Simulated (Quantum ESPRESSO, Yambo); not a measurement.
In doubt: a PseudoDojo file used here is known to give poor structures and forces, which bears on pressures, cells, forces and phonons.

Four G0W0 runs on CuCl (Nantokite).

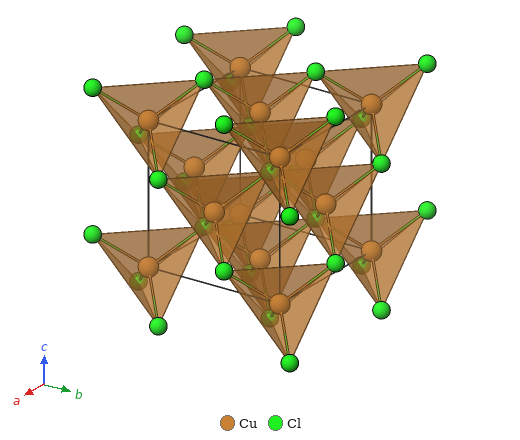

The structure (copper orange, chlorine green). Some periodic images of atoms are drawn too.

The database entry behind the starting cell differs from later determinations by our own check (0.1 to 0.3 % short, probably kX units), so it need not match the best structure at ambient conditions.

Symmetry: F-43m, No. 216, cubic system. Conventional cell: a = 5.406 Å, b = 5.406 Å, c = 5.406 Å, α = 90.00°, β = 90.00°, γ = 90.00°. Nearest to Cu lie 4 Cl at 2.34 Å. Cl has 4 Cu at 2.34 Å nearest. Farther neighbours and most contacts between anions are not listed.

```cif
data_structure
_symmetry_space_group_name_H-M 'P 1'
_symmetry_Int_Tables_number 1
_cell_length_a 3.8224
_cell_length_b 3.8224
_cell_length_c 3.8224
_cell_angle_alpha 60.000
_cell_angle_beta 60.000
_cell_angle_gamma 60.000
_cell_volume 39.49
loop_
_atom_site_label
_atom_site_type_symbol
_atom_site_fract_x
_atom_site_fract_y
_atom_site_fract_z
_atom_site_occupancy
Cu1 Cu 0.00000 0.00000 0.00000 1
Cl2 Cl 0.25000 0.25000 0.25000 1
```

The cell and positions come from the Crystallography Open Database and are kept as given unless a step says otherwise.

Program: Yambo 5.3.0; PBE start, 4×4×4 mesh, Godby-Needs plasmon pole.

| bands | screening cutoff (eV) | gap on the mesh (eV) |
| --- | --- | --- |
| 130 | 210.9 | 1.128 |
| 478 | 210.9 | 1.178 |
| 130 | 353.7 | 1.096 |

**Question.** If the two steps added up, what gap would 478 bands at 353.7 eV give? Do they add up?

From the first row, the second adds +0.050 eV and the third −0.032 eV, so the sum predicts 1.128 +0.050 −0.032 = 1.146 eV. The run gave 1.141 eV, −0.005 eV from that. The steps nearly add up here.

Limits: not at the basis limit; d shell near the gap, gap tends to lie low; coarse k mesh.

Wall times in the study that this comes from, which may hold more runs than are used here (PBE, CuCl, 2 atoms, cutoff 84 Ry), all on 4 MPI ranks of Arm Neoverse V1, shared host:

| program | run | k-mesh | bands | wall time |
| --- | --- | --- | --- | --- |
| Quantum ESPRESSO's pw.x | SCF | 6×6×6 | – | 7.3 s |
| Quantum ESPRESSO's pw.x | states at fixed density | 4×4×4 | 478 | 67 s |

Each time is that of one step. Some steps read the files of earlier runs, which need not all be listed here.

[Paths, hosts, dates, memory and timing lines, banners, echoed tables and standing remarks are left out of the program output.]

[Logs are printed without paths, hosts, clocks, repeated set-up lines and the standing remarks that a program may print on its own settings, such as how far it seeks lower states.]

[Runs of the session that timed out or met a known fault of the program may be left out.]

[Hosts, paths, dates, database ids (printed as entryN), source tags and the programs' standing remarks are cut or masked in the printed files.]

[This study's Quantum ESPRESSO runs used version 7.5.]
